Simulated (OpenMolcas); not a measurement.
## Multiconfigurational calculation for V⁴⁺

- system: V⁴⁺, among 6 point charges of −1.5 e at 1.77 Å, octahedron (Oh), whose field is part of the energies.
- method: state-averaged CASSCF, active space 1 electron in the shell 3d, basis ANO-RCC-VTZP, DKH2 scalar Hamiltonian, spin-orbit coupling by RASSI with atomic mean-field integrals (OpenMolcas)

## Key numbers

```tsv
quantity	value
outcome	converged
energy of the lowest spin-free term	−955.47095 hartree
energy of the lowest spin-orbit level	−955.47157 hartree
largest spread among components of a term	0.0 cm⁻¹
hardware	1 thread of Arm Neoverse V1, 24 GiB of memory available, shared host
wall time	1.7 s
```

## Remarks

To bear in mind: point charges lack covalency, field too small at true ligand charges.

## Input file
```
&GATEWAY
Coord
1

V 0.0 0.0 0.0
Basis=ANO-RCC-VTZP
Group=XYZ
NoMove
AngMom=0.0 0.0 0.0
AMFI
XField
3 Angstrom 0
1.770000 0.000000 0.000000 -1.500000
0.000000 1.770000 0.000000 -1.500000
0.000000 0.000000 1.770000 -1.500000
&SEWARD
&RASSCF
FileOrb=start.orb
Symmetry=1
Spin=2
nActEl=1 0 0
Inactive=3 6
Ras2=5 0
CIRoot=5 5 1
SDav=5
CIMx=300
Iter=120 100
PrWF=0.3
OrbListing=Nothing
MaxOrb=0
>>> COPY $Project.JobIph JOB001
&RASSI
NrOfJobIphs=1 5
1 2 3 4 5
IphNames
JOB001
EJob
SpinOrbit
DIPRint=1.0
SOCoupling=1000.0
Subsets=2
Property=9
'ANGMOM' 1 'ANGMOM' 2 'ANGMOM' 3 'MLTPL  1' 1 'MLTPL  1' 2 'MLTPL  1' 3
'AMFI' 1 'AMFI' 2 'AMFI' 3
SOProperty=3
'ANGMOM' 1 'ANGMOM' 2 'ANGMOM' 3
```

The file start.orb holds starting orbitals from an earlier step. A driver script formed the levels outside the program, from RASSI's spin-orbit matrix and the active-space energies, averaged over the components of each term or state.

Run as:
```bash
OMP_NUM_THREADS=1 MOLCAS_MEM=1689 MOLCAS_PROJECT=a pymolcas a.inp > a.log  # once for each step of the input, in one work folder
```

## The program's output (extracts)
```
--- SEWARD ---
Basis set label: V.ANO-RCC...6S5P3D2F1G.

      Electronic valence basis set:
      ------------------
      Associated Effective Charge  23.000000 au
      Associated Actual Charge     23.000000 au
      Nuclear Model: Point charge

      Shell  nPrim  nBasis  Cartesian Spherical Contaminant
         s      21       6        X
         p      15       5        X
         d      10       3                 X
         f       6       2                 X
         g       4       1                 X
                  Relativistic Douglas-Kroll-Hess integrals:
                    - DKH order of Hamiltonian: 2
                    - DKH order of Properties : 0
                  Atomic mean-field integrals
--- RASSCF ---
Wave function specifications:
      -----------------------------

      Number of closed shell electrons          18
      Number of electrons in active shells       1
      Max number of holes in RAS1 space          0
      Max nr of electrons in RAS3 space          0
      Number of inactive orbitals                9
      Number of active orbitals                  5
      Number of secondary orbitals              45
      Spin quantum number                      0.5
      State symmetry                             1
Orbital specifications:
      -----------------------

      Symmetry species                           1   2
                                                ag  au
      Frozen orbitals                            0   0
      Inactive orbitals                          3   6
      Active orbitals                            5   0
      RAS1 orbitals                              0   0
      RAS2 orbitals                              5   0
      RAS3 orbitals                              0   0
      Secondary orbitals                        22  23
      Deleted orbitals                           0   0
      Number of basis functions                 30  29
      Number of CSFs                             5
      Number of root(s) required                 5
      Iter CI   SX   CI       RASSCF       Energy    max ROT     max BLB   max BLB  Level Ln srch  Step   QN
          iter iter root      energy       change     param      element    value   shift minimum  type update
 Nr of preliminary CI iterations:   1
        1   1    9    0  -955.18659431    0.00E+00   2.66E-01*   6  12 2 -5.30E-01*  0.44   0.00    SX    NO
        2   1    9    0  -955.45403488   -2.67E-01* -4.89E-02    6  15 2 -7.96E-02*  0.59   0.00    SX    NO
        3   1    8    0  -955.46082356   -6.79E-03* -9.33E-03    6  15 2 -1.16E-02*  0.59   0.00    SX    NO
        4   1    8    0  -955.46109044   -2.67E-04*  1.75E-03    6  15 2 -3.32E-03*  0.59   0.00    SX    NO
        5   1    7    0  -955.46110534   -1.49E-05* -5.68E-04    3  11 1 -7.88E-04*  0.59   1.33    QN   YES
        6   1    5    0  -955.46110634   -1.01E-06*  1.25E-05    3   9 1 -3.26E-05   0.59   1.01    QN   YES
        7   1    4    0  -955.46110635   -1.33E-09   3.26E-06    5  14 2  7.89E-06   0.59   1.29    QN   YES
      Convergence after  7 iterations
        8   1    4    0  -955.46110635   -9.06E-11   3.26E-06    5   8 2 -3.34E-07   0.59   1.29    QN   YES
      Natural orbitals and occupation numbers for root  1
      sym 1:   0.000000  -0.000000   0.000000   1.000000   0.000000
      Natural orbitals and occupation numbers for root  2
      sym 1:   0.000000   1.000000   0.000000  -0.000000   0.000000
      Natural orbitals and occupation numbers for root  3
      sym 1:   1.000000  -0.000000   0.000000   0.000000   0.000000
::    RASSCF root number  1 Total energy:   -955.47094828
::    RASSCF root number  2 Total energy:   -955.47094828
::    RASSCF root number  3 Total energy:   -955.47094828
::    RASSCF root number  4 Total energy:   -955.44634344
::    RASSCF root number  5 Total energy:   -955.44634344
--- RASSI ---
SPIN-FREE ENERGIES:
  (Shifted by EMIN (a.u.) =       -955.4709482828)

 SF State       Relative EMIN(au)   Rel lowest level(eV)    D:o, cm**(-1)      L_eff

     1             0.0000000000        0.0000000000              0.0000         2.0
     2             0.0000000000        0.0000000000              0.0000         2.0
     3             0.0000000000        0.0000000000              0.0000         2.0
     4             0.0246048428        0.6695318800           5400.1388         2.0
     5             0.0246048428        0.6695318800           5400.1388         2.0
     Dipole printing threshold changed to   1.00000000E+00
Eigenvalues of complex Hamiltonian:
   -----------------------------------
  (Shifted by EMIN (a.u.) =       -955.4709482828)

 SO State       Relative EMIN(au)   Rel lowest level(eV)    D:o, cm**(-1)     J-value

     1            -0.0006176358        0.0000000000              0.0000         1.0
     2            -0.0006176358        0.0000000000              0.0000         1.0
     3            -0.0006176358        0.0000000000              0.0000         1.8
     4            -0.0006176358        0.0000000000              0.0000         1.8
     5             0.0010885308        0.0464271570            374.4603         2.0
     6             0.0010885308        0.0464271570            374.4603         2.0
     7             0.0246782132        0.6883351161           5551.7971         1.2
     8             0.0246782132        0.6883351161           5551.7971         1.2
     9             0.0246782132        0.6883351161           5551.7971         2.1
    10             0.0246782132        0.6883351161           5551.7971         2.1
Weights of the five most important spin-orbit-free states for each spin-orbit state.

 SO State  Total energy (au)           Spin-free states, spin, and weights
 -------------------------------------------------------------------------------------------------------
    1        -0.000618       3 0.5  0.6647    2 0.5  0.1662    1 0.5  0.1662    5 0.5  0.0029    4 0.5  0.0000
    2        -0.000618       3 0.5  0.6647    2 0.5  0.1662    1 0.5  0.1662    5 0.5  0.0029    4 0.5  0.0000
    3        -0.000618       1 0.5  0.4986    2 0.5  0.4985    4 0.5  0.0029    3 0.5  0.0000    5 0.5  0.0000
    4        -0.000618       1 0.5  0.4986    2 0.5  0.4985    4 0.5  0.0029    3 0.5  0.0000    5 0.5  0.0000
    5         0.001089       1 0.5  0.3333    3 0.5  0.3333    2 0.5  0.3333    4 0.5  0.0000    5 0.5  0.0000
    6         0.001089       1 0.5  0.3333    3 0.5  0.3333    2 0.5  0.3333    4 0.5  0.0000    5 0.5  0.0000
    7         0.024678       5 0.5  0.9971    3 0.5  0.0019    2 0.5  0.0005    1 0.5  0.0005    4 0.5  0.0000
    8         0.024678       5 0.5  0.9971    3 0.5  0.0019    2 0.5  0.0005    1 0.5  0.0005    4 0.5  0.0000
    9         0.024678       4 0.5  0.9971    1 0.5  0.0015    2 0.5  0.0015    3 0.5  0.0000    5 0.5  0.0000
   10         0.024678       4 0.5  0.9971    1 0.5  0.0015    2 0.5  0.0015    3 0.5  0.0000    5 0.5  0.0000
 -------------------------------------------------------------------------------------------------------
```

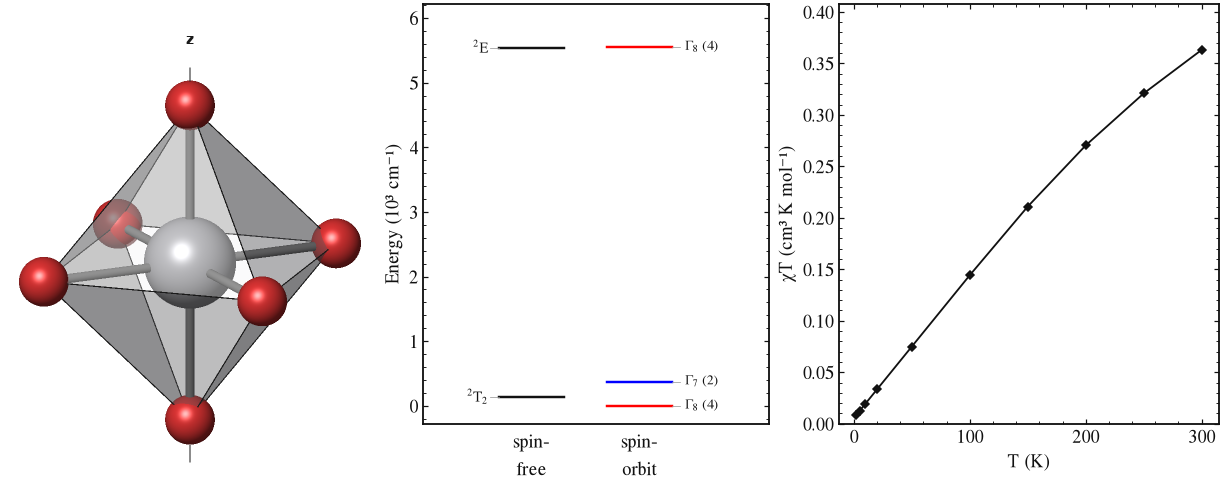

*V⁴⁺ (3d) among 6 point charges of −1.5 e at 1.77 Å, arranged as: octahedron (Oh), with its levels and susceptibility. Labels give the representation in O, Td, D4 or D3 as the site allows (double group for half-integer spin) where it could be assigned and, in brackets, the degeneracy; spin-free states, where drawn, share the zero of the spin-orbit levels. Powder susceptibility by Van Vleck's formula.*

The ground level is Γ₈, 4-fold degenerate, 100 % from states of spin multiplicity 2. The next level lies at 374 cm⁻¹ (Γ₇). The lowest spin-free state is ²T₂, from the free-ion D term; of the same spin there follows at 5,400 cm⁻¹ (²E) above it. A ligand-field fit to the spin-free states gives |10Dq| = 5,400 cm⁻¹. χT is 0.00834 cm³ K mol⁻¹ at 2 K and 0.363 at 300 K, an effective moment of 1.70 μB.
